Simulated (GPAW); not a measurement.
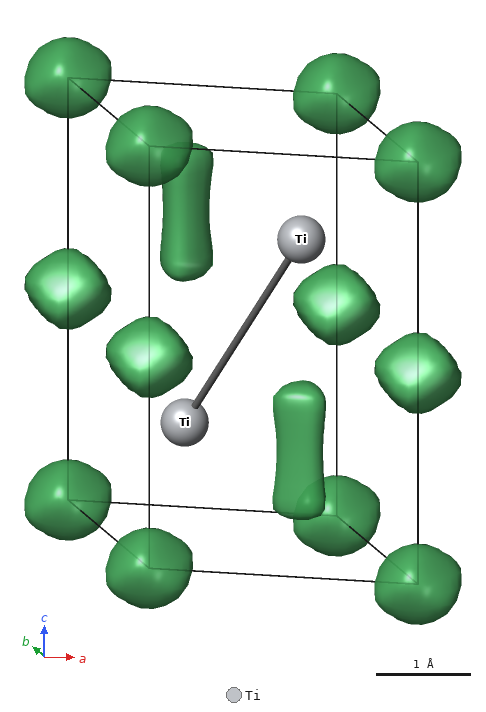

Figure. Ti. Isosurface of the electron localisation function at 0.65 (green), seen slightly off an axis. Core shells and regions of very low density are left out. Sticks mark near contacts.

Space group P6₃/mmc.

The calculation used GPAW Kohn-Sham DFT of a periodic cell, RPBE, GPAW PAW data sets (gpaw-data 1.2.1) (GPAW).

**Identify the bonds, lone pairs and shells in this picture.**

The ELF exceeds this value in four pockets between the atoms, centred on no nucleus (multi-centre or interstitial), counted in one cell of 2 atoms. Regions shared between cells count once. There are no localised bonds or lone pairs at this value. Profiles from the grid: Ti–Ti (2.89 Å): the ELF is about 0.20 at the midpoint: no localised pair shows between them. Ti–Ti (2.95 Å): the ELF is about 0.25 at the midpoint; no localised pair shows between them.

Timing: the GPAW run behind this (2 atoms in its input) took 43 s of wall time on one thread of Arm Neoverse V1. The host was shared with other jobs.
